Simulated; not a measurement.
# Electron bands of WS₂, by element

A single layer of WS₂ with a hexagonal cell, 3.2 Å from its lowest to its highest nuclei, a = 3.153 Å in the plane. Calculated with the PBE functional (a plane-wave cutoff of 1290 eV and 12 × 12 × 1 k-points). The size of the dots shows how much of each state lies on each element, as shares of the weight projected on atoms.

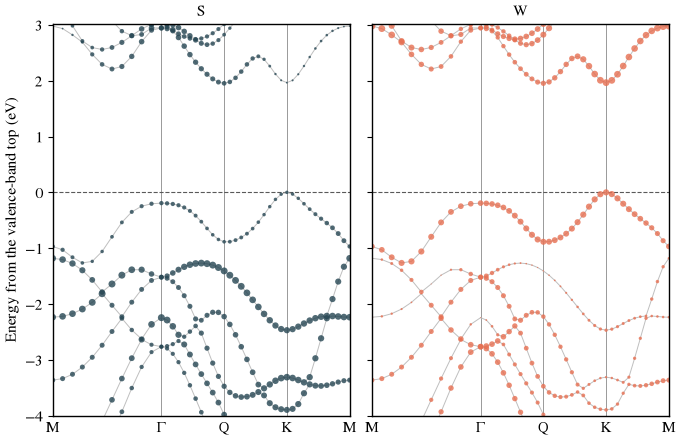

At the valence-band top, at K, 76 % of the weight lies on W and 24 % on S. At the conduction-band bottom, at Q, 56 % of the weight lies on W and 44 % on S. Along this path the valence-band top lies at K and the conduction-band bottom at Q. The gap between them is 1.95 eV and indirect; the smallest vertical gap is 1.97 eV, at K. Another minimum, at K, lies only 12 meV higher. PBE as a rule gives too small a gap, so the measured one is probably larger. Spin–orbit coupling is left out.

The run (SCF and bands, PBE, WS2, 3 atoms, k-mesh 12×12×1, cutoff 1290 eV) took 51 s on 4 threads of Intel Xeon at 2.50GHz (Skylake/Cascade Lake), shared host.
